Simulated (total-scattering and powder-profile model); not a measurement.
# How small crystallites broaden the lines of MnS

Rambergite (MnS), hexagonal, space group P6₃mc (No. 186), with a = 3.976 Å and c = 6.432 Å. The lines were simulated for Cu Kα₁ radiation with everything equal but the crystallites: large ones, ones of 30 nm and 12 nm, and ones with a microstrain of 0.4 %. The left panel shows the shape that the simulation gives one line, without its neighbours; the right one shows the widths of all lines.

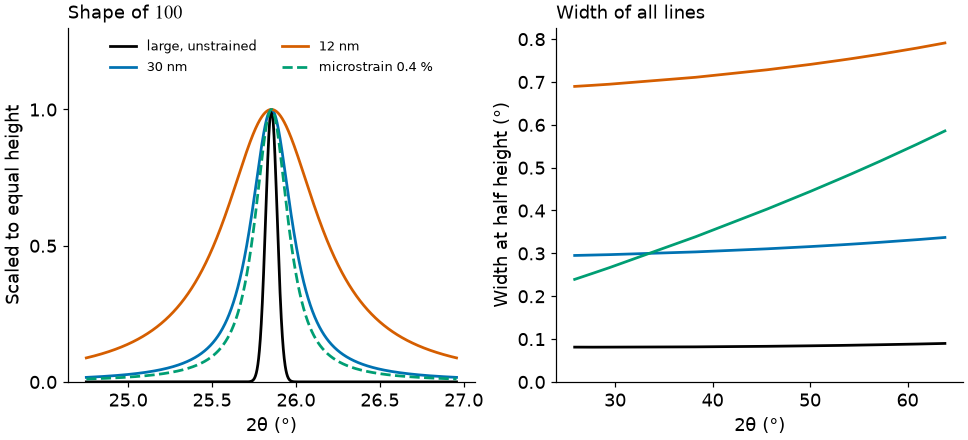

(100) at 25.9° is 0.081° wide for large, unstrained crystallites, which is the instrument's share, and 0.690° for crystallites of 12 nm. Scherrer's formula D = 0.9λ/(β cos θ), with the difference of 0.608° as β, gives 13.4 nm against the 12 nm put in; the two widths don't simply add, since the instrument's part is Gaussian and that of the size Lorentzian. Microstrain, a spread of the lattice constants, broadens lines by 4ε tan θ and so acts most at high angles (0.239° to 0.586° wide over this range at 0.4 %), while the size broadens them by 1/cos θ, nearly evenly at low angles. That difference tells the two apart.
